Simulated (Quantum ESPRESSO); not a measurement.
# CrCl3: cost and accuracy of the plane-wave cutoff, part 3 of 3

Aim: see how far moments and order energies of CrCl3 move with the plane-wave cutoff, and what each rung costs.

Quantum ESPRESSO 7.5; LDA with U = 3.5 eV on Cr d (ortho-atomic projectors); plane waves with GBRV 1.5 LDA potentials, no spin-orbit coupling (settings of the first rung).

So far, largest spin moment in the atom's sphere (μB): step 2 (rung 1, start ferro ++) 2.88; step 6 (rung 3, start ferro ++) 2.82; step 7 (rung 3, start antiferro +-) 2.79; step 8 (rung 4, start ferro ++) 2.82; step 9 (rung 4, start antiferro +-) 2.79.

## Step 10: Rung 5, start ferro ++

pw.in

```
&CONTROL
  calculation = 'scf'
  prefix = 'pwscf'
  outdir = './tmp'
  pseudo_dir = './pseudo'
  disk_io = 'nowf'
  tprnfor = .true.
  tstress = .true.
/
&SYSTEM
  ibrav = 0
  celldm(1) = 8
  nat = 8
  ntyp = 2
  ecutwfc = 56
  ecutrho = 392
  nbnd = 50
  occupations = 'smearing'
  smearing = 'fd'
  degauss = 0.00734986
  nspin = 2
  starting_magnetization(1) = 0.2143
  starting_magnetization(2) = 0
/
&ELECTRONS
  conv_thr = 1.6d-08
  electron_maxstep = 150
  mixing_beta = 0.3
/
ATOMIC_SPECIES
Cr     51.9961 cr_lda_v1.5.uspp.F.UPF
Cl     35.4500 cl_lda_v1.4.uspp.F.UPF
CELL_PARAMETERS alat
   0.7081878643461    0.4088724541223    1.4082561263661
  -0.7081878643461    0.4088724541223    1.4082561263661
   0.0000000000000   -0.8177449082446    1.4082561263661
ATOMIC_POSITIONS crystal
Cr      0.3334694100    0.3334694100    0.3334694100
Cr      0.6665305900    0.6665305900    0.6665305900
Cl      0.7189922000    0.0743753200    0.4306540800
Cl      0.9256246800    0.5693459200    0.2810078000
Cl      0.0743753200    0.4306540800    0.7189922000
Cl      0.5693459200    0.2810078000    0.9256246800
Cl      0.2810078000    0.9256246800    0.5693459200
Cl      0.4306540800    0.7189922000    0.0743753200
K_POINTS automatic
4 4 4 0 0 0
HUBBARD {ortho-atomic}
U Cr-3d 3.5000
```

Started as:

```bash
OMP_NUM_THREADS=1 mpirun -n 4 pw.x -nk 4 -in pw.in > pw.out
```

The log of the run:

```text
     [... lines left out ...]
Program PWSCF v.7.5 starts
     [... lines left out ...]
     number of atoms/cell      =            8
     [... lines left out ...]
     number of electrons       =        70.00
     number of Kohn-Sham states=           50
     kinetic-energy cutoff     =      56.0000  Ry
     charge density cutoff     =     392.0000  Ry
     scf convergence threshold =      1.6E-08
     [... lines left out ...]
      6 Sym. Ops., with inversion, found
     [... lines left out ...]
     number of k points=    14  Fermi-Dirac smearing, width (Ry)=  0.0073
     [... lines left out ...]
     iteration # 13     ecut=    56.00 Ry     beta= 0.30
     [... lines left out ...]
     Magnetic moment per site  (integrated on atomic sphere of radius R)
     atom   1 (R=0.229)  charge= 11.7077  magn=  2.8232
     atom   2 (R=0.229)  charge= 11.7077  magn=  2.8232
     atom   3 (R=0.229)  charge=  5.0859  magn= -0.0549
     atom   4 (R=0.229)  charge=  5.0859  magn= -0.0549
     atom   5 (R=0.229)  charge=  5.0859  magn= -0.0549
     atom   6 (R=0.229)  charge=  5.0859  magn= -0.0549
     atom   7 (R=0.229)  charge=  5.0859  magn= -0.0549
     atom   8 (R=0.229)  charge=  5.0859  magn= -0.0549
     [... lines left out ...]
     Tr[ns(  1)] (up, down, total) =   3.74004  0.54815  4.28819
     [... lines left out ...]
     Tr[ns(  2)] (up, down, total) =   3.74004  0.54815  4.28819
     [... lines left out ...]
     the Fermi energy is     3.9102 ev
!    total energy              =    -551.03607964 Ry
     estimated scf accuracy    <          2.2E-09 Ry
     smearing contrib. (-TS)   =      -0.00000172 Ry
     [... lines left out ...]
     total magnetization       =     6.00 Bohr mag/cell
     absolute magnetization    =     6.99 Bohr mag/cell
     convergence has been achieved in  13 iterations
     [... lines left out ...]
     Total force =     0.019722     Total SCF correction =     0.000113
     [... lines left out ...]
          total   stress  (Ry/bohr**3)                   (kbar)     P=      -23.95
     [... lines left out ...]
```

Elapsed: 2.5 min, on 4 MPI ranks of Arm Neoverse V1, shared host; peak memory 1.5 GiB.

Read from the output:

* magnetization: 6 μB
* final state: ferromagnetic
* largest moment: 2.823 μB

## Step 11: Rung 5, start antiferro +-

Changes to pw.in since step 10:

```diff
@@ -13,6 +13,6 @@
   nat = 8
-  ntyp = 2
+  ntyp = 3
   ecutwfc = 56
   ecutrho = 392
-  nbnd = 50
+  nbnd = 47
   occupations = 'smearing'
@@ -22,3 +22,4 @@
   starting_magnetization(1) = 0.2143
-  starting_magnetization(2) = 0
+  starting_magnetization(2) = -0.2143
+  starting_magnetization(3) = 0
 /
@@ -30,3 +31,4 @@
 ATOMIC_SPECIES
-Cr     51.9961 cr_lda_v1.5.uspp.F.UPF
+Cr1    51.9961 cr_lda_v1.5.uspp.F.UPF
+Cr2    51.9961 cr_lda_v1.5.uspp.F.UPF
 Cl     35.4500 cl_lda_v1.4.uspp.F.UPF
@@ -37,4 +39,4 @@
 ATOMIC_POSITIONS crystal
-Cr      0.3334694100    0.3334694100    0.3334694100
-Cr      0.6665305900    0.6665305900    0.6665305900
+Cr1     0.3334694100    0.3334694100    0.3334694100
+Cr2     0.6665305900    0.6665305900    0.6665305900
 Cl      0.7189922000    0.0743753200    0.4306540800
@@ -48,2 +50,3 @@
 HUBBARD {ortho-atomic}
-U Cr-3d 3.5000
+U Cr1-3d 3.5000
+U Cr2-3d 3.5000
```

The log of the run:

```text
     [... lines left out ...]
Program PWSCF v.7.5 starts
     [... lines left out ...]
     number of atoms/cell      =            8
     [... lines left out ...]
     number of electrons       =        70.00
     number of Kohn-Sham states=           47
     kinetic-energy cutoff     =      56.0000  Ry
     charge density cutoff     =     392.0000  Ry
     scf convergence threshold =      1.6E-08
     [... lines left out ...]
      3 Sym. Ops. (no inversion) found
     [... lines left out ...]
     number of k points=    14  Fermi-Dirac smearing, width (Ry)=  0.0073
     [... lines left out ...]
     iteration # 13     ecut=    56.00 Ry     beta= 0.30
     [... lines left out ...]
     Magnetic moment per site  (integrated on atomic sphere of radius R)
     atom   1 (R=0.229)  charge= 11.7063  magn=  2.7934
     atom   2 (R=0.229)  charge= 11.7063  magn= -2.7934
     atom   3 (R=0.229)  charge=  5.0861  magn=  0.0001
     atom   4 (R=0.229)  charge=  5.0861  magn= -0.0001
     atom   5 (R=0.229)  charge=  5.0861  magn=  0.0001
     atom   6 (R=0.229)  charge=  5.0861  magn= -0.0001
     atom   7 (R=0.229)  charge=  5.0861  magn= -0.0001
     atom   8 (R=0.229)  charge=  5.0861  magn=  0.0001
     [... lines left out ...]
     Tr[ns(  1)] (up, down, total) =   3.72603  0.56137  4.28740
     [... lines left out ...]
     Tr[ns(  2)] (up, down, total) =   0.56137  3.72603  4.28740
     [... lines left out ...]
     the Fermi energy is     3.8730 ev
!    total energy              =    -551.03315545 Ry
     estimated scf accuracy    <       0.00000001 Ry
     smearing contrib. (-TS)   =      -0.00000122 Ry
     [... lines left out ...]
     total magnetization       =     0.00 Bohr mag/cell
     absolute magnetization    =     6.85 Bohr mag/cell
     convergence has been achieved in  13 iterations
     [... lines left out ...]
     Total force =     0.018550     Total SCF correction =     0.000158
     [... lines left out ...]
          total   stress  (Ry/bohr**3)                   (kbar)     P=      -24.08
     [... lines left out ...]
```

Elapsed: 2.5 min, on 4 MPI ranks; peak memory 1.5 GiB.

Read from the output:

```
magnetization  : 0 μB
final state    : antiferromagnetic
largest moment : 2.793 μB
```

## Step 12: The rungs together

Ladder, by row:

```tsv
rung	cutoff (eV)	state from the first start	state from the second start	second less first (meV a seeded atom)	moment, first (μB)	moment, second (μB)	CPU time (s)
1	245	ferromagnetic	antiferromagnetic	13.46	2.877	2.848	223.1
2	327	ferromagnetic	antiferromagnetic	21.09	2.834	2.804	380.7
3	435	ferromagnetic	antiferromagnetic	19.93	2.824	2.794	543.4
4	544	ferromagnetic	antiferromagnetic	19.91	2.823	2.794	858.9
5	762	ferromagnetic	antiferromagnetic	19.89	2.823	2.793	1194
```

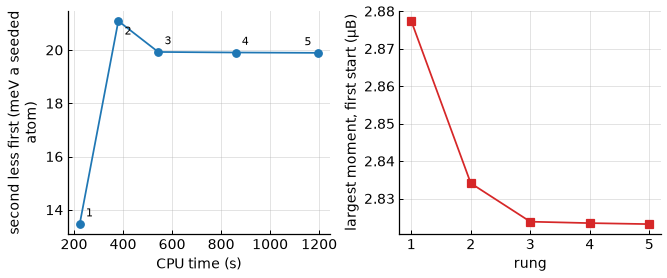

Result against cost, rungs numbered as in the table, and the moment by rung.

## Step 13: Outcome

- range of the largest moment, first start: 2.82 to 2.88 μB; second start 2.79 to 2.85 μB
- range of CPU time: 3.7 min to 20 min
- range of the energy difference: 13.5 to 21.1 meV a seeded atom
- first rung that agrees with the last (margins below): 3

What this shows: From rung 3 on the states are those of the last rung, the moments stay within 0.05 μB of it and the difference within 1 meV; rung 3 took 46 % of its CPU time. Energies are free energies at an electronic temperature of 1160 K, which lowers moments and differences where the moments are itinerant.

[Logs and program files are shortened in this print: banners, set-up blocks, solver, clock and traceback lines can be left out without a mark of their own.]

[Logs are printed without paths, hosts, clocks, repeated set-up lines and the standing remarks that a program may print on its own settings, such as how far it seeks lower states.]

[Hosts, paths, dates, database ids (printed as entryN), source tags and the programs' standing remarks are cut or masked in the printed files.]

[Where a cell is said to come from a database of computed structures, the database is the Materials Project.]
